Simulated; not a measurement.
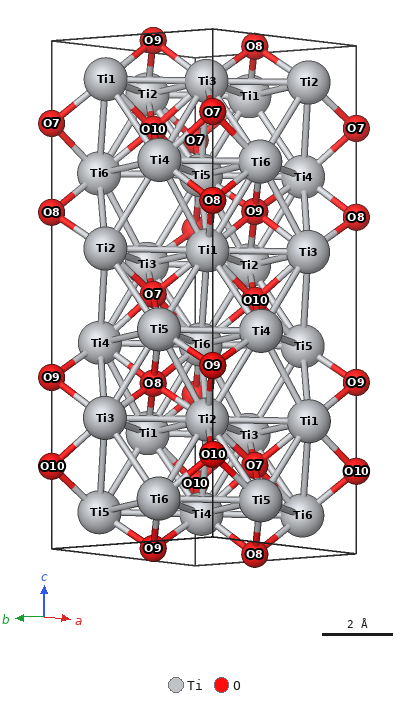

Figure 1. The starting structure (ball-and-stick view of the cell 3 times as large as that of the calculation, set on its symmetry axes, seen at an oblique angle; atoms are numbered from 1 in the order of the input). An atom can appear more than once, as a periodic image. Near neighbours in the periodic cell (some may lie outside the picture): Ti has 4 O at 2.07 to 2.13 Å and 12 Ti at 2.92 to 3.01 Å; O has 6 Ti at 2.07 to 2.13 Å.

# Geometry relaxation of Ti3O2 (part 1 of 2)

System: Ti3O2 (R-3c, 10 atoms in the cell).
Method: DFT PBEsol, scalar-relativistic, plane waves, PAW, no spin polarisation.

The structure derives from a Materials Project entry. It belongs to a series of runs on one base structure; here: relaxed functional: PBEsol. Figures and captions count atoms from 1; the log counts them from 0 in places.

**The input**
```yaml
crystal:
  lattice:
    - [2.5510662879, 1.4728588081, 4.9537952125]
    - [-2.5510662879, 1.4728588081, 4.9537952125]
    - [0.0, -2.9457176161, 4.9537952125]
  atoms:
    - { symbol: Ti, position: [0.91919994, 0.58080006, 0.25] }
    - { symbol: Ti, position: [0.58080006, 0.25, 0.91919994] }
    - { symbol: Ti, position: [0.25, 0.91919994, 0.58080006] }
    - { symbol: Ti, position: [0.75, 0.08080006, 0.41919994] }
    - { symbol: Ti, position: [0.41919994, 0.75, 0.08080006] }
    - { symbol: Ti, position: [0.08080006, 0.41919994, 0.75] }
    - { symbol: O, position: [0.83746095, 0.83746095, 0.83746095] }
    - { symbol: O, position: [0.66253905, 0.66253905, 0.66253905] }
    - { symbol: O, position: [0.33746095, 0.33746095, 0.33746095] }
    - { symbol: O, position: [0.16253905, 0.16253905, 0.16253905] }
basis:
  ecutwfc: 420
kpoints:
  mp_grid: { grid: [12, 12, 12] }
hamiltonian:
  xc: pbesol
scf:
  occupations: { method: gaussian, width: 0.1 }
output:
  forces: true
  stress: true
  eigenvalues: true
relax:
  adjacent_minimum: "off"
  f_tol: 0.01
  max_steps: 60
  cell: { stress_tol: 0.05 }
```

Hardware: 2 threads of Intel Xeon @ 2.50GHz (Skylake/Cascade Lake), 189 GiB of memory available, shared host.

Launched with:
```bash
dft run input.yaml --threads 2 --pin off --max-ram 5120MiB --backend cpu --events-out ev --progress --plain --runs-dir out
```

**Output**
```
Engine: dft, x86_64-unknown-linux-gnu
Pseudopotentials: kind: paw
Pseudopotential: Ti, paw, valence charge 12, recommended cutoff 420 eV (normal), Ti.paw
Pseudopotential: O, paw, valence charge 6, recommended cutoff 420 eV (normal), O.paw
Functional definition: PBEsol
  exchange = pbesol_x
  correlation = pbesol_c
Crystal: 10 atoms, lattice volume = 111.679 Å³
Basis set: ecut = 420 eV, 2219 PW (Γ), exchange–correlation on 80×80×80 points (8 copies of the dense FFT grid, shifted against one another)
Bands: 58, of which v1, the nominal top of the filled ones, is band 48 counted from 1 (47 counted from 0)
Symmetry: 12 space group operations
Space group: R-3c (ITA 167), of the structure as read, at distance tolerance 4.8e-5 Å
k-points: 189 of 1728
Non-local potential: Ti, projectors of the file, l = 0: 3, l = 1: 2, l = 2: 3, l = 3: 1
Non-local potential: O, projectors of the file, l = 0: 2, l = 1: 2, l = 2: 1
PAW form: soft (Blöchl's): semilocal exchange-correlation on the pseudo side does not see the compensation charge
PAW frozen core: Ti, regenerated for the run's functional, and the local potential with it (the file was generated under x = pbe(κ = 0.804, μ = 0.2195149727645171), c = pbe(β = 0.06672455060314922))
PAW frozen core: O, regenerated for the run's functional, and the local potential with it (the file was generated under x = pbe(κ = 0.804, μ = 0.2195149727645171), c = pbe(β = 0.06672455060314922))
PAW one-centre angular grid: Ti, 590 points (default); XC on 64 Gauss nodes
PAW one-centre angular grid: O, 110 points (default); XC on 64 Gauss nodes
Initial density: superposition of atomic densities (neutral atoms: chi_scale 0, normalization atom), corrected by the library's trained network
Initial wavefunctions: pseudopotential atomic-orbital guess
Functional: x = pbesol(κ = 0.804, μ = 0.12345679012345678), c = pbesol(β = 0.046)
SCF iter   1: F=—  HF=-17098.738403 eV  |F-HF|=—  |Δ(HF+E_count)|=         —  Δρ=1.30e-2  dr2=9.72e-2  ethr=1.77e-3  ⟨swp⟩=5.5  Hψ=42268  notcnv=0
preconditioner: auto → Kerker (q_TF=auto, 2.660 Å⁻¹)  [metal: Δε(μ)=0.003 eV  Ē_g=8.909 eV  σ=0.100 eV  W_gap=0.02  n_scr=34 (ndim 8)  ℏωp=24.3 eV  f_vac=0.000  D(μ)=2.78/eV (n_scr^D=14)]
SCF iter   2: F=—  HF=-17098.712011 eV  |F-HF|=—  |Δ(HF+E_count)|=   2.64e-2  Δρ=5.38e-3  dr2=1.55e-2  ethr=1.01e-4  ⟨swp⟩=2.0  Hψ=17612  notcnv=0  defer=722
SCF iter   3: F=—  HF=-17098.709063 eV  |F-HF|=—  |Δ(HF+E_count)|=   2.95e-3  Δρ=1.38e-3  dr2=1.15e-3  ethr=1.61e-5  ⟨swp⟩=3.0  Hψ=19596  notcnv=0  defer=722
SCF iter   4: F=—  HF=-17098.709022 eV  |F-HF|=—  |Δ(HF+E_count)|=   4.08e-5  Δρ=3.90e-4  dr2=1.59e-4  ethr=1.20e-6  ⟨swp⟩=2.6  Hψ=15003  notcnv=0  defer=722
SCF iter   5: F=—  HF=-17098.708999 eV  |F-HF|=—  |Δ(HF+E_count)|=   2.36e-5  Δρ=1.12e-4  dr2=1.79e-5  ethr=1.66e-7  ⟨swp⟩=2.0  Hψ=13987  notcnv=0  defer=722
SCF iter   6: F=—  HF=-17098.708987 eV  |F-HF|=—  |Δ(HF+E_count)|=   1.18e-5  Δρ=2.16e-5  dr2=6.22e-7  ethr=1.86e-8  ⟨swp⟩=2.0  Hψ=14038  notcnv=0  defer=722
SCF iter   7: F=-17098.708987 eV  HF=-17098.708987 eV  |F-HF|=2.94e-8  |Δ(HF+E_count)|=   1.12e-7  Δρ=5.35e-6  dr2=4.07e-8  ethr=1.04e-10  ⟨swp⟩=12.8  Hψ=45961  notcnv=0
SCF 1 converged in 7 iterations: F = -17098.708987 eV  dr2 = 4.07e-8
  greatest PAW one-centre occupation: 0.999 electrons in one spin orbital (limit 2), on the Ti atom at site 5 (counted from 0), in its partial waves of l = 0
relax step   1: F+E_penalty+E_count = -17098.70898677 eV  Δ(F+E_penalty+E_count) = +0.000e0 eV  max|allowed force component| = 1.645e-1 eV/Å  Δτ_max = 0.0000 Å  P = -5.747 GPa  Ω = 111.679 Å³  (7 SCF iters, dr2 threshold 1.00e-7 eV, accepted)
Crystal: 10 atoms, lattice volume = 109.349 Å³
Basis set: ecut = 420 eV, 2159 PW (Γ), exchange–correlation on 80×80×80 points (8 copies of the dense FFT grid, shifted against one another)
Initial density: handed on by an earlier stage of this run
Initial wavefunctions: those handed on with the density
iter 1 solved again at ethr=7.02e-7 eV; its pass at ethr=3.10e-3 eV (dr2=6.74e-4 eV) is discarded
SCF iter   1: F=—  HF=-17098.770626 eV  |F-HF|=—  |Δ(HF+E_count)|=         —  Δρ=1.10e-3  dr2=6.67e-4  ethr=7.02e-7  ⟨swp⟩=2.3  Hψ=61125  notcnv=0
preconditioner: auto → Kerker (q_TF=auto, 2.670 Å⁻¹)  [metal: Δε(μ)=0.010 eV  Ē_g=9.044 eV  σ=0.100 eV  W_gap=0.06  n_scr=34 (ndim 8)  ℏωp=24.6 eV  f_vac=0.000  D(μ)=2.77/eV (n_scr^D=14)]
SCF iter   2: F=—  HF=-17098.770693 eV  |F-HF|=—  |Δ(HF+E_count)|=   6.69e-5  Δρ=5.55e-4  dr2=2.53e-4  ethr=6.94e-7  ⟨swp⟩=2.0  Hψ=12969  notcnv=0
SCF iter   3: F=—  HF=-17098.770697 eV  |F-HF|=—  |Δ(HF+E_count)|=   4.66e-6  Δρ=1.74e-4  dr2=2.73e-5  ethr=2.63e-7  ⟨swp⟩=2.2  Hψ=15826  notcnv=0
SCF iter   4: F=—  HF=-17098.770689 eV  |F-HF|=—  |Δ(HF+E_count)|=   8.15e-6  Δρ=3.90e-5  dr2=1.82e-6  ethr=2.84e-8  ⟨swp⟩=2.0  Hψ=14345  notcnv=0
iter 5 did not close the SCF: its close was put off for the readings that it lacked (scf_convergence_deferred on its scf_iter line)
SCF iter   5: F=-17098.770689 eV  HF=-17098.770689 eV  |F-HF|=9.71e-8  |Δ(HF+E_count)|=   1.44e-7  Δρ=9.50e-6  dr2=1.32e-7  ethr=1.90e-9  ⟨swp⟩=2.0  Hψ=14652  notcnv=0
SCF iter   6: F=-17098.770689 eV  HF=-17098.770689 eV  |F-HF|=8.33e-9  |Δ(HF+E_count)|=   3.59e-8  Δρ=3.38e-6  dr2=1.19e-8  ethr=1.38e-10  ⟨swp⟩=4.9  Hψ=42753  notcnv=0
SCF 2 converged in 6 iterations: F = -17098.770689 eV  dr2 = 1.19e-8
relax step   2: F+E_penalty+E_count = -17098.77068916 eV  Δ(F+E_penalty+E_count) = -6.170e-2 eV  max|allowed force component| = 7.035e-2 eV/Å  Δτ_max = 0.0043 Å  P = -1.273 GPa  Ω = 109.349 Å³  energy of the carried Pulay correction = +6.729e-3 eV  (6 SCF iters, dr2 threshold 1.00e-6 eV, accepted)
Crystal: 10 atoms, lattice volume = 108.738 Å³
Basis set: ecut = 420 eV, 2123 PW (Γ), exchange–correlation on 80×80×80 points (8 copies of the dense FFT grid, shifted against one another)
iter 1 solved again at ethr=7.51e-7 eV; its pass at ethr=3.10e-3 eV (dr2=7.21e-4 eV) is discarded
SCF iter   1: F=—  HF=-17098.775849 eV  |F-HF|=—  |Δ(HF+E_count)|=         —  Δρ=7.75e-4  dr2=6.72e-4  ethr=7.51e-7  ⟨swp⟩=2.3  Hψ=52717  notcnv=0
preconditioner: auto → Kerker (q_TF=auto, 2.672 Å⁻¹)  [metal: Δε(μ)=0.003 eV  Ē_g=9.085 eV  σ=0.100 eV  W_gap=0.02  n_scr=34 (ndim 8)  ℏωp=24.7 eV  f_vac=0.000  D(μ)=2.76/eV (n_scr^D=14)]
SCF iter   2: F=—  HF=-17098.775728 eV  |F-HF|=—  |Δ(HF+E_count)|=   1.21e-4  Δρ=4.28e-4  dr2=2.62e-4  ethr=7.00e-7  ⟨swp⟩=1.0  Hψ=10963  notcnv=0
SCF iter   3: F=—  HF=-17098.775641 eV  |F-HF|=—  |Δ(HF+E_count)|=   8.64e-5  Δρ=1.20e-4  dr2=2.33e-5  ethr=2.73e-7  ⟨swp⟩=2.0  Hψ=14756  notcnv=0
SCF iter   4: F=—  HF=-17098.775635 eV  |F-HF|=—  |Δ(HF+E_count)|=   6.91e-6  Δρ=4.18e-5  dr2=1.85e-6  ethr=2.43e-8  ⟨swp⟩=2.0  Hψ=14806  notcnv=0
iter 5 did not close the SCF: its close was put off for the readings that it lacked (scf_convergence_deferred on its scf_iter line)
SCF iter   5: F=-17098.775634 eV  HF=-17098.775634 eV  |F-HF|=5.71e-8  |Δ(HF+E_count)|=   3.59e-7  Δρ=1.01e-5  dr2=9.00e-8  ethr=1.93e-9  ⟨swp⟩=2.0  Hψ=14763  notcnv=0
SCF iter   6: F=-17098.775634 eV  HF=-17098.775634 eV  |F-HF|=6.37e-9  |Δ(HF+E_count)|=   2.27e-8  Δρ=3.09e-6  dr2=1.05e-8  ethr=9.38e-11  ⟨swp⟩=4.3  Hψ=42455  notcnv=0
SCF 3 converged in 6 iterations: F = -17098.775634 eV  dr2 = 1.05e-8
relax step   3: F+E_penalty+E_count = -17098.77563415 eV  Δ(F+E_penalty+E_count) = -4.945e-3 eV  max|allowed force component| = 1.245e-2 eV/Å  Δτ_max = 0.0043 Å  P = +0.032 GPa  Ω = 108.738 Å³  energy of the carried Pulay correction = +8.516e-3 eV  (6 SCF iters, dr2 threshold 1.00e-6 eV, accepted)
Crystal: 10 atoms, lattice volume = 108.734 Å³
iter 1 solved again at ethr=7.01e-8 eV; its pass at ethr=3.10e-3 eV (dr2=6.73e-5 eV) is discarded
SCF iter   1: F=—  HF=-17098.775730 eV  |F-HF|=—  |Δ(HF+E_count)|=         —  Δρ=2.13e-4  dr2=6.47e-5  ethr=7.01e-8  ⟨swp⟩=2.8  Hψ=49156  notcnv=0
preconditioner: auto → Kerker (q_TF=auto, 2.672 Å⁻¹)  [metal: Δε(μ)=0.003 eV  Ē_g=9.082 eV  σ=0.100 eV  W_gap=0.02  n_scr=34 (ndim 8)  ℏωp=24.7 eV  f_vac=0.000  D(μ)=2.76/eV (n_scr^D=14)]
SCF iter   2: F=—  HF=-17098.775720 eV  |F-HF|=—  |Δ(HF+E_count)|=   9.57e-6  Δρ=1.24e-4  dr2=2.77e-5  ethr=6.74e-8  ⟨swp⟩=1.0  Hψ=10962  notcnv=0
SCF iter   3: F=—  HF=-17098.775700 eV  |F-HF|=—  |Δ(HF+E_count)|=   2.02e-5  Δρ=2.44e-5  dr2=1.10e-6  ethr=2.88e-8  ⟨swp⟩=2.0  Hψ=14760  notcnv=0
SCF iter   4: F=—  HF=-17098.775700 eV  |F-HF|=—  |Δ(HF+E_count)|=   1.18e-7  Δρ=9.14e-6  dr2=4.95e-8  ethr=1.15e-9  ⟨swp⟩=2.0  Hψ=14763  notcnv=0
iter 5 did not close the SCF: its close was put off for the readings that it lacked (scf_convergence_deferred on its scf_iter line)
SCF iter   5: F=-17098.775700 eV  HF=-17098.775700 eV  |F-HF|=3.13e-9  |Δ(HF+E_count)|=   1.04e-8  Δρ=2.21e-6  dr2=4.88e-9  ethr=5.16e-11  ⟨swp⟩=2.0  Hψ=15527  notcnv=0
SCF iter   6: F=-17098.775700 eV  HF=-17098.775700 eV  |F-HF|=2.80e-10  |Δ(HF+E_count)|=  7.71e-10  Δρ=6.76e-7  dr2=4.89e-10  ethr=5.08e-12  ⟨swp⟩=2.2  Hψ=36307  notcnv=0
SCF 4 converged in 6 iterations: F = -17098.775700 eV  dr2 = 4.89e-10
relax step   4: F+E_penalty+E_count = -17098.77569975 eV  Δ(F+E_penalty+E_count) = -6.560e-5 eV  max|allowed force component| = 4.419e-3 eV/Å  Δτ_max = 0.0011 Å  P = +0.023 GPa  Ω = 108.734 Å³  energy of the carried Pulay correction = +8.529e-3 eV  (6 SCF iters, dr2 threshold 1.15e-8 eV, accepted)
Initial wavefunctions: pseudopotential atomic-orbital guess (no wavefunctions were taken with the density)
iter 1 solved again at ethr=4.35e-7 eV; its pass at ethr=3.10e-3 eV (dr2=4.17e-4 eV) is discarded
SCF iter   1: F=—  HF=-17098.768360 eV  |F-HF|=—  |Δ(HF+E_count)|=         —  Δρ=1.85e-4  dr2=5.52e-6  ethr=4.35e-7  ⟨swp⟩=3.7  Hψ=67092  notcnv=0
preconditioner: auto → Kerker (q_TF=auto, 2.672 Å⁻¹)  [metal: Δε(μ)=0.002 eV  Ē_g=9.082 eV  σ=0.100 eV  W_gap=0.01  n_scr=34 (ndim 8)  ℏωp=24.7 eV  f_vac=0.000  D(μ)=2.76/eV (n_scr^D=14)]
SCF iter   2: F=—  HF=-17098.768356 eV  |F-HF|=—  |Δ(HF+E_count)|=   4.64e-6  Δρ=8.99e-5  dr2=1.22e-6  ethr=5.75e-9  ⟨swp⟩=2.0  Hψ=15458  notcnv=0
SCF iter   3: F=—  HF=-17098.768357 eV  |F-HF|=—  |Δ(HF+E_count)|=   1.00e-6  Δρ=2.32e-5  dr2=8.70e-8  ethr=1.28e-9  ⟨swp⟩=2.0  Hψ=13123  notcnv=0
SCF iter   4: F=—  HF=-17098.768357 eV  |F-HF|=—  |Δ(HF+E_count)|=   6.71e-8  Δρ=1.01e-6  dr2=5.58e-10  ethr=9.06e-11  ⟨swp⟩=2.0  Hψ=14064  notcnv=0
SCF iter   5: F=—  HF=-17098.768357 eV  |F-HF|=—  |Δ(HF+E_count)|=  6.91e-11  Δρ=3.56e-7  dr2=1.63e-10  ethr=1.00e-12  ⟨swp⟩=2.0  Hψ=11502  notcnv=0
SCF iter   6: F=-17098.768357 eV  HF=-17098.768357 eV  |F-HF|=1.46e-11  |Δ(HF+E_count)|=  4.37e-11  Δρ=1.23e-7  dr2=2.14e-11  ethr=1.00e-12  ⟨swp⟩=8.3  Hψ=38490  notcnv=0
SCF 5 converged in 6 iterations: F = -17098.768357 eV  dr2 = 2.14e-11
relax step   5: F+E_penalty+E_count = -17098.76835688 eV  Δ(F+E_penalty+E_count) = +7.343e-3 eV  max|allowed force component| = 4.574e-3 eV/Å  Δτ_max = 0.0000 Å  P = -0.100 GPa  Ω = 108.734 Å³  stress off target by 1.04e-1 GPa  SCF on the basis re-selected at this cell (its energy is not comparable with the rows above)  (6 SCF iters)
basis re-selected at this cell: Δ(F+E_penalty+E_count) = +7.343e-3 eV, ΔP = -0.123 GPa vs the last step (what re-selecting the basis moved, of the pressure what is left beyond the Pulay correction that the steps carried, after the strain that the cell walked since its last selection, with what the two solves' SCF thresholds leave and, on support functions, any second-order correction that the steps lacked; it is no measure of the basis error at this ecutwfc). This SCF's stress stands 1.04e-1 GPa from its target on what of the cell is left free (relax.cell.stress_tol is 5.00e-2 GPa) and its largest allowed force component is 4.57e-3 eV/Å (relax.f_tol is 1.00e-2 eV/Å): not within both, so this SCF does not close the relaxation
Crystal: 10 atoms, lattice volume = 108.685 Å³
iter 1 solved again at ethr=1.00e-9 eV; its pass at ethr=3.10e-3 eV (dr2=9.60e-7 eV) is discarded
SCF iter   1: F=—  HF=-17098.768523 eV  |F-HF|=—  |Δ(HF+E_count)|=         —  Δρ=3.11e-5  dr2=6.93e-7  ethr=1.00e-9  ⟨swp⟩=2.8  Hψ=51719  notcnv=0
preconditioner: auto → Kerker (q_TF=auto, 2.672 Å⁻¹)  [metal: Δε(μ)=0.010 eV  Ē_g=9.084 eV  σ=0.100 eV  W_gap=0.06  n_scr=34 (ndim 8)  ℏωp=24.7 eV  f_vac=0.000  D(μ)=2.76/eV (n_scr^D=14)]
SCF iter   2: F=—  HF=-17098.768517 eV  |F-HF|=—  |Δ(HF+E_count)|=   6.25e-6  Δρ=1.55e-5  dr2=2.40e-7  ethr=7.22e-10  ⟨swp⟩=2.0  Hψ=13067  notcnv=0
iter 3 did not close the SCF: its close was put off for the readings that it lacked (scf_convergence_deferred on its scf_iter line)
SCF iter   3: F=-17098.768517 eV  HF=-17098.768517 eV  |F-HF|=1.50e-8  |Δ(HF+E_count)|=   3.78e-8  Δρ=4.74e-6  dr2=2.50e-8  ethr=2.50e-10  ⟨swp⟩=2.0  Hψ=14629  notcnv=0
iter 4 did not close the SCF: its close was put off for the readings that it lacked (scf_convergence_deferred on its scf_iter line)
SCF iter   4: F=-17098.768517 eV  HF=-17098.768517 eV  |F-HF|=1.78e-10  |Δ(HF+E_count)|=   8.46e-9  Δρ=1.06e-6  dr2=1.05e-9  ethr=2.60e-11  ⟨swp⟩=2.0  Hψ=14768  notcnv=0
iter 5 did not close the SCF: its close was put off for the readings that it lacked (scf_convergence_deferred on its scf_iter line)
SCF iter   5: F=-17098.768517 eV  HF=-17098.768517 eV  |F-HF|=6.55e-11  |Δ(HF+E_count)|=  2.91e-11  Δρ=2.95e-7  dr2=8.57e-11  ethr=1.09e-12  ⟨swp⟩=2.0  Hψ=14770  notcnv=0
SCF iter   6: F=-17098.768517 eV  HF=-17098.768517 eV  |F-HF|=0.00e0  |Δ(HF+E_count)|=  2.18e-11  Δρ=7.68e-8  dr2=4.09e-12  ethr=1.00e-12  ⟨swp⟩=2.0  Hψ=23293  notcnv=0
SCF 6 converged in 6 iterations: F = -17098.768517 eV  dr2 = 4.09e-12
relax step   6: F+E_penalty+E_count = -17098.76851682 eV  Δ(F+E_penalty+E_count) = -1.599e-4 eV  max|allowed force component| = 1.276e-3 eV/Å  Δτ_max = 0.0002 Å  P = +0.003 GPa  Ω = 108.685 Å³  energy of the carried Pulay correction = +1.424e-4 eV  (6 SCF iters, dr2 threshold 2.71e-8 eV, accepted)
iter 1 solved again at ethr=4.18e-7 eV; its pass at ethr=3.10e-3 eV (dr2=4.02e-4 eV) is discarded
SCF iter   1: F=—  HF=-17098.768386 eV  |F-HF|=—  |Δ(HF+E_count)|=         —  Δρ=3.59e-6  dr2=4.05e-9  ethr=4.18e-7  ⟨swp⟩=3.7  Hψ=67088  notcnv=0
eigensolver tolerance schedule: the retry pair's looser diagonalisation over-reported the residual by 99120.83 of it (diagonalisation noise at an unbounded share of the residual, at the tolerance the schedule requests for it); recorded, not acted on — ethr = c·dr2/N_el stays at c = 1.0e-1
SCF iter   2: F=—  HF=-17098.768381 eV  |F-HF|=—  |Δ(HF+E_count)|=   4.97e-6  Δρ=1.86e-6  dr2=1.12e-9  ethr=4.22e-12  ⟨swp⟩=4.2  Hψ=25209  notcnv=0
SCF iter   3: F=—  HF=-17098.768381 eV  |F-HF|=—  |Δ(HF+E_count)|=    0.00e0  Δρ=1.04e-6  dr2=3.05e-10  ethr=1.17e-12  ⟨swp⟩=2.0  Hψ=12464  notcnv=0
iter 4 did not close the SCF: its close was put off for the readings that it lacked (scf_convergence_deferred on its scf_iter line)
SCF iter   4: F=-17098.768381 eV  HF=-17098.768381 eV  |F-HF|=7.28e-12  |Δ(HF+E_count)|=  6.55e-11  Δρ=8.74e-8  dr2=2.21e-12  ethr=1.00e-12  ⟨swp⟩=2.2  Hψ=14103  notcnv=0
iter 5 did not close the SCF: its close was put off for the readings that it lacked (scf_convergence_deferred on its scf_iter line)
SCF iter   5: F=-17098.768381 eV  HF=-17098.768381 eV  |F-HF|=7.28e-12  |Δ(HF+E_count)|=  7.28e-12  Δρ=1.97e-8  dr2=3.11e-13  ethr=1.00e-12  ⟨swp⟩=1.0  Hψ=10962  notcnv=0
iter 6 did not close the SCF: its close was put off for the readings that it lacked (scf_convergence_deferred on its scf_iter line)
SCF iter   6: F=-17098.768381 eV  HF=-17098.768381 eV  |F-HF|=0.00e0  |Δ(HF+E_count)|=    0.00e0  Δρ=5.47e-9  dr2=2.55e-14  ethr=1.00e-12  ⟨swp⟩=1.0  Hψ=10962  notcnv=0
iter 7 did not close the SCF: its close was put off for the readings that it lacked (scf_convergence_deferred on its scf_iter line)
SCF iter   7: F=-17098.768381 eV  HF=-17098.768381 eV  |F-HF|=0.00e0  |Δ(HF+E_count)|=    0.00e0  Δρ=2.05e-9  dr2=3.69e-15  ethr=1.00e-12  ⟨swp⟩=1.0  Hψ=10962  notcnv=0
SCF iter   8: F=-17098.768381 eV  HF=-17098.768381 eV  |F-HF|=3.64e-12  |Δ(HF+E_count)|=    0.00e0  Δρ=7.17e-10  dr2=7.89e-16  ethr=1.00e-12  ⟨swp⟩=3.3  Hψ=26077  notcnv=0
SCF 7 converged in 8 iterations: F = -17098.768381 eV  dr2 = 7.89e-16
relax step   7: F+E_penalty+E_count = -17098.76838063 eV  Δ(F+E_penalty+E_count) = +1.362e-4 eV  max|allowed force component| = 1.277e-3 eV/Å  Δτ_max = 0.0000 Å  P = +0.002 GPa  Ω = 108.685 Å³  stress off target by 6.12e-3 GPa  SCF on the basis re-selected at this cell (its energy is not comparable with the rows above)  (8 SCF iters)
```

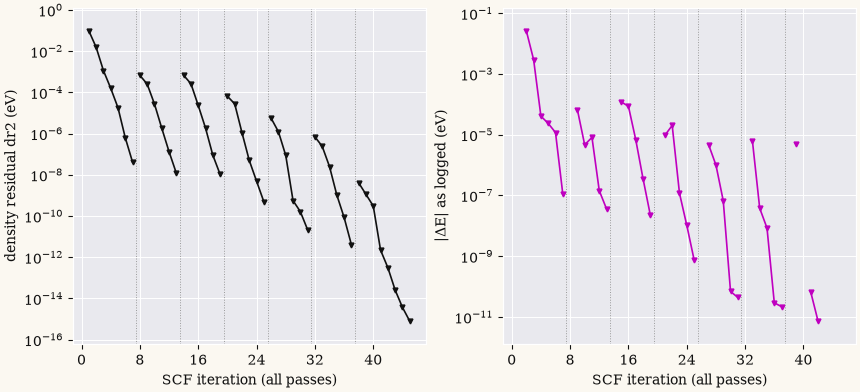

Figure 2. Convergence of the self-consistent field: density residual dr2 and size of the energy change against the SCF iteration. The dotted lines part the SCF passes of the relaxation: geometry steps, rejected trials and re-solves on a re-selected basis. The 7 passes take 6 to 8 iterations each, 45 in all.

Run time: the PBEsol cell relaxation behind this (10 atoms in its input) needed 9.2 min on 2 threads of Intel Xeon at 2.5 GHz (Skylake/Cascade Lake). The machine was shared with other jobs. The program was a development build.
